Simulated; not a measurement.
**CdSe: a relaxation**

The task is a relaxation on CdSe. The structure is shown as the input types it.

Program: an electronic-structure code. Level of theory: DFT, PBEsol, PAW with the program's default frozen-core files, scalar-relativistic; relaxation of cell and atoms. These are calculated values, not measurements.

1 further run of the same task is left out (it didn't finish).

**1. The starting structure**

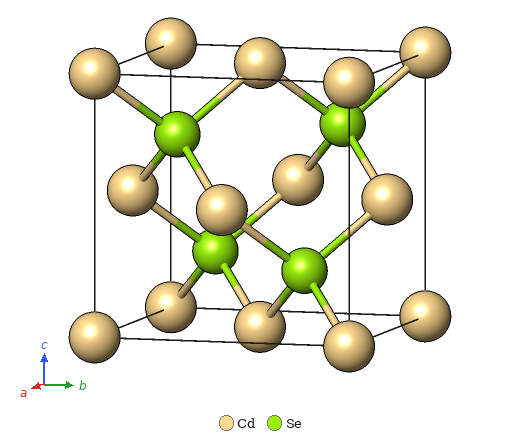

Start, viewed slightly off an axis; cadmium orange, selenium green. Atoms on the faces are drawn again on the opposite ones. The cell drawn here is the conventional one.

Structure file:

```
Cd Se
1.0
     0.00000    3.04132    3.04132
     3.04132    0.00000    3.04132
     3.04132    3.04132    0.00000
Cd Se
1 1
Direct
  0.00000 0.00000 0.00000
  0.75000 0.75000 0.75000
```

**2. The calculation**

The input, input.yaml:

```yaml
crystal:
  lattice:
    - [0.0, 3.04132097741, 3.04132097741]
    - [3.04132097741, 0.0, 3.04132097741]
    - [3.04132097741, 3.04132097741, 0.0]
  atoms:
    - { symbol: Cd, position: [0.0, 0.0, 0.0], spin: 2.0 }
    - { symbol: Se, position: [0.75, 0.75, 0.75] }
kpoints:
  mp_grid: { grid: [6, 6, 6] }
scf:
  occupations: { method: fixed }
  max_iter: 50
hamiltonian:
  xc: pbesol
  pseudopotentials: { kind: paw }
relax:
  f_tol: 0.002
  max_steps: 80
  cell: { p_target: 20 }
output:
  forces: true
  stress: true
```

On the command line:

```bash
$ dft run input.yaml --threads 1 --pin off --max-ram 2048MiB --backend cpu --events-out ev --progress --plain --runs-dir out
```

Log:

```text
Error: inconsistent input (magnetization.spin_polarized): false but per-atom `spin:`, `per_species`, `initial_magnetization`, `magnetic_field`, or `spin_locking` is set
```

Wall time 0.02 s (1 thread of Arm Neoverse V1, shared host); peak memory 0.031 GiB.

**3. Diagnosis**

Nothing was computed: the input was turned down at the start. The line that matters: «inconsistent input (magnetization.spin_polarized): false but per-atom `spin:`, `per_species`, `initial_magnetization`, `magnetic_field`, or `spin_locking` is set»

The atoms carry spins in the input while the run has one spin channel.

The cure: switch spin polarisation on, or remove the moments.

**4. Again, with the input mended**

Besides the cure, the input differs in scf.max_iter.

Changes to input.yaml since step 2:

```diff
@@ -6,3 +6,3 @@
   atoms:
-    - { symbol: Cd, position: [0.0, 0.0, 0.0], spin: 2.0 }
+    - { symbol: Cd, position: [0.0, 0.0, 0.0] }
     - { symbol: Se, position: [0.75, 0.75, 0.75] }
@@ -12,3 +12,2 @@
   occupations: { method: fixed }
-  max_iter: 50
 hamiltonian:
```

On the command line:

```bash
$ dft run input.yaml --threads 1 --pin off --max-ram 2048MiB --backend cpu --events-out ev --progress --plain --runs-dir out
```

The main lines of its log:

```text
[...]
Basis set: ecut = 420 eV, 1067 PW (Γ), exchange–correlation on 60×60×60 points (8 copies of the dense FFT grid, shifted against one another)
[...]
k-points: 16 of 216 (time reversal used)
[...]
SCF iter   1: F=—  HF=-13609.407923 eV  |F-HF|=—  |Δ(HF+E_count)|=         —  Δρ=4.23e-3  dr2=1.21e-2  ethr=1.77e-3  ⟨swp⟩=4.8  Hψ=1297  notcnv=0  defer=28
preconditioner: auto → none  [insulator: Δε(μ)=0.437 eV  Ē_g=12.012 eV  n_scr=14 (ndim 8)  ℏωp=21.0 eV  f_vac=0.202  ε∞_Penn≈4.1]
SCF iter   2: F=—  HF=-13609.404582 eV  |F-HF|=—  |Δ(HF+E_count)|=   3.34e-3  Δρ=1.04e-3  dr2=2.59e-4  ethr=3.35e-5  ⟨swp⟩=2.0  Hψ=661  notcnv=0  defer=27
[...]
relax step   1: F+E_penalty+E_count = -13609.40464881 eV  Δ(F+E_penalty+E_count) = +0.000e0 eV  max|allowed force component| = 1.018e-16 eV/Å  Δτ_max = 0.0000 Å  P = -0.011 GPa  Ω = 56.262 Å³  (6 SCF iters, dr2 threshold 1.00e-7 eV, accepted)
[...]
Basis set: ecut = 420 eV, 941 PW (Γ), exchange–correlation on 60×60×60 points (8 copies of the dense FFT grid, shifted against one another)
[...]
relax step   2: F+E_penalty+E_count = -13609.17121336 eV  Δ(F+E_penalty+E_count) = +2.334e-1 eV  max|allowed force component| = 2.197e-17 eV/Å  Δτ_max = 0.0000 Å  P = +11.088 GPa  Ω = 48.428 Å³  energy of the carried Pulay correction = +1.327e-3 eV  (6 SCF ite
[...]
Basis set: ecut = 420 eV, 869 PW (Γ), exchange–correlation on 60×60×60 points (8 copies of the dense FFT grid, shifted against one another)
[...]
relax step   3: F+E_penalty+E_count = -13608.65436379 eV  Δ(F+E_penalty+E_count) = +5.168e-1 eV  max|allowed force component| = 2.313e-17 eV/Å  Δτ_max = 0.0000 Å  P = +24.224 GPa  Ω = 43.574 Å³  energy of the carried Pulay correction = +2.254e-3 eV  (5 SCF ite
[...]
Basis set: ecut = 420 eV, 893 PW (Γ), exchange–correlation on 60×60×60 points (8 copies of the dense FFT grid, shifted against one another)
[...]
relax step   4: F+E_penalty+E_count = -13608.85179564 eV  Δ(F+E_penalty+E_count) = -1.974e-1 eV  max|allowed force component| = 1.619e-17 eV/Å  Δτ_max = 0.0000 Å  P = +19.557 GPa  Ω = 45.025 Å³  energy of the carried Pulay correction = +1.967e-3 eV  (5 SCF ite
[...]
relax step   5: F+E_penalty+E_count = -13608.83374590 eV  Δ(F+E_penalty+E_count) = +1.805e-2 eV  max|allowed force component| = 2.313e-17 eV/Å  Δτ_max = 0.0000 Å  P = +19.995 GPa  Ω = 44.879 Å³  energy of the carried Pulay correction = +1.996e-3 eV  (3 SCF ite
Basis set: ecut = 420 eV, 893 PW (Γ), exchange–correlation on 54×54×54 points (8 copies of the dense FFT grid, shifted against one another)
[...]
SCF iter   7: F=-13608.831986 eV  HF=-13608.831986 eV  |F-HF|=7.28e-12  |Δ(HF+E_count)|=  3.27e-11  Δρ=4.19e-8  dr2=1.88e-13  ethr=1.00e-12  ⟨swp⟩=5.0  Hψ=1333  notcnv=0
[...]
relax step   6: F+E_penalty+E_count = -13608.83198580 eV  Δ(F+E_penalty+E_count) = +1.760e-3 eV  max|allowed force component| = 1.619e-17 eV/Å  Δτ_max = 0.0000 Å  P = +19.980 GPa  Ω = 44.879 Å³  stress off target by 1.99e-2 GPa  SCF on the basis re-selected at
[...]
SCF converged after 7 iterations
Free energy (F): -13608.831986 eV
[...]
E sigma→0 (E₀):  -13608.831986 eV
Fermi energy:    11.099103 eV
[...]
  P = ⅓ Tr σ = 19.9801 GPa (199.801 kbar)
--- Relaxed structure (5 steps of the walk, 5 accepted, 1 SCFs on fresh bases) ---
[...]
```

Run time: 9.1 s. Hardware: 1 thread of Arm Neoverse V1, shared host; peak memory 0.32 GiB.

**5. What came out**

| quantity | value |
| --- | --- |
| first try | refused |
| cause | moments without spin polarisation |
| second try | converged |
| energy (zero set by the potentials) | -13608.8320 eV |
| pressure | 19.98 GPa |
| gap on the mesh | 0.89 eV |
| largest force | 0.000 eV/Å |

In words: The mended input goes through.
